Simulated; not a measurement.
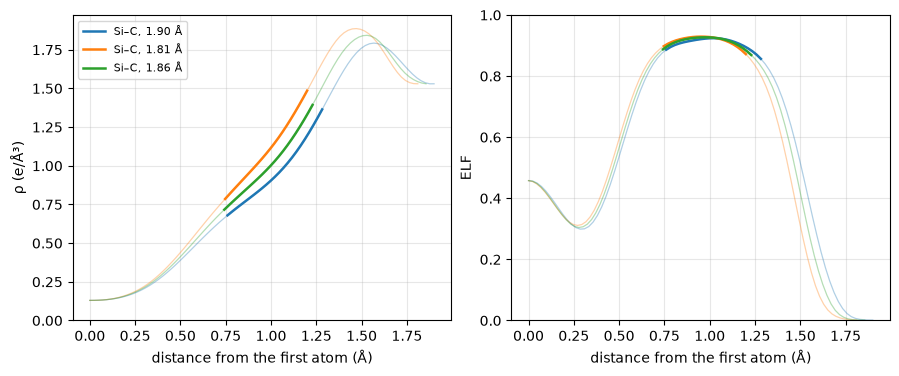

Figure 1: SiC. Valence pseudo-density and ELF along straight lines between neighbouring atoms. Thin, pale parts lie inside the atomic spheres.

Space group P1; a point of a scan over the structure, not its minimum; a structure from a database of computed crystals, not necessarily the ambient phase; not relaxed (largest force 1.5 eV/Å); PAW files of the earlier set (soft_1).

These are results of DFT LDA, scalar-relativistic, plane waves, PAW, not measurements.

Core electrons are frozen (PAW), and the valence fields are smoothed inside the atomic spheres.

```
Si C
1.0
     3.05847    0.00000    0.00000
    -1.52923    2.64871    0.00000
     0.00000    0.00000   10.01202
Si C
4 4
Direct
  0.67120 0.33333 0.93078
  0.32880 0.66667 0.44490
  0.00472 0.00000 0.69129
  0.99528 0.00000 0.18451
  0.65359 0.33333 0.74796
  0.34641 0.66667 0.25165
  0.00985 0.00000 0.50688
  0.99015 0.00000 0.99402
```

Q: What can be read from the curves?

A: Si–C (1.90 Å): the density is about 0.85 e/Å³ at the midpoint; the ELF peaks at about 0.90 between the atoms (localised, covalent bonding).
Si–C (1.81 Å): ρ is about 0.99 e/Å³ halfway; the ELF peaks at about 0.95 between the atoms (a covalent bond).
Si–C (1.86 Å): ρ at the midpoint is about 0.92 e/Å³; the ELF peaks at about 0.95 between the atoms; a shared electron pair.

Run time: the LDA single point behind this (8 atoms in its input) took 86 s of wall time on 2 threads of Arm Neoverse N1, with a peak memory of 0.79 GiB. The command was `dft run input.yaml --threads 2 --pin off --max-ram 4096MiB --backend cpu --events-out ev --progress --plain --runs-dir out`. The host was shared with other jobs. The program was a development build.
